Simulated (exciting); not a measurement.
Two BSE runs for the F K edge of KAsF6, space group R-3m. Run A: exciting, all-electron LAPW+lo, LDA, exchange and screened direct term (singlet BSE), 3×3×3 shifted k points, 43 conduction bands, |G+q| up to 3 bohr⁻¹, full RPA screening with nempty = 75, Lorentzian half width 0.45 eV. Run B has a fault in its input.

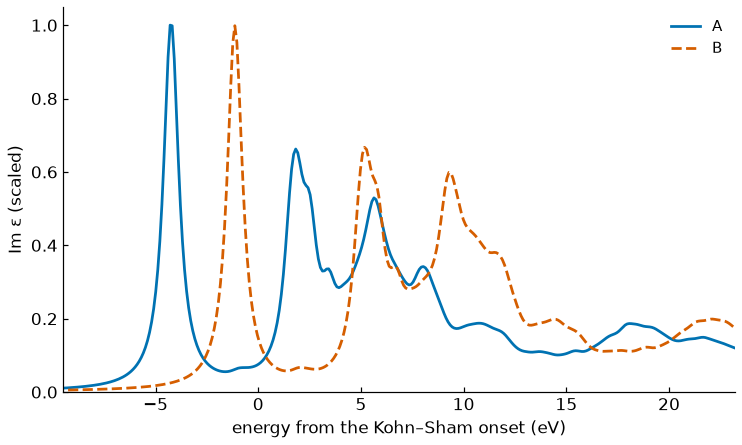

Energy from the Kohn–Sham onset, core level to the lowest empty state found on the meshes used; one zero for both, scaled to A's maximum.

Q: What most likely went wrong in run B?

The basis cutoff rgkmax is far too low (basis cutoff rgkmax from 6.5 to 3.5). Against run A the r.m.s. difference is 93 %. Moving the earlier curve by +3.2 eV leaves 19 %. The highest maximum lies at -1.1 eV (1.00), against -4.3 eV (1.00). The first bright state moves from -4.24 to -1.14 eV. The lowest bare transition of this run lies at 3.03 eV, against 0.19. A small basis shifts bands and core levels against each other. Other settings could leave a like mark; this is the change that was made.

Wall times in the study that this comes from, which may hold more runs than are used here (exciting, LDA, LAPW, KAsF6, 8 atoms, k-mesh 3×3×3), all on 4 MPI ranks of Arm Neoverse V2, shared host:

| run | empty bands | runs | wall time |
| --- | --- | --- | --- |
| SCF | – | 2 | 2.4 to 4.9 min each |
| core-level BSE | 43 | 1 | 23 min |
| SCF (altered settings) | – | 1 | 58 s |
| core-level BSE (altered settings) | 43 | 1 | 10 min |

Each time is that of one step. Some steps read the files of earlier runs, which need not all be listed here.

[Hosts, paths, dates, database ids (printed as entryN), source tags and the programs' standing remarks are cut or masked in the printed files.]
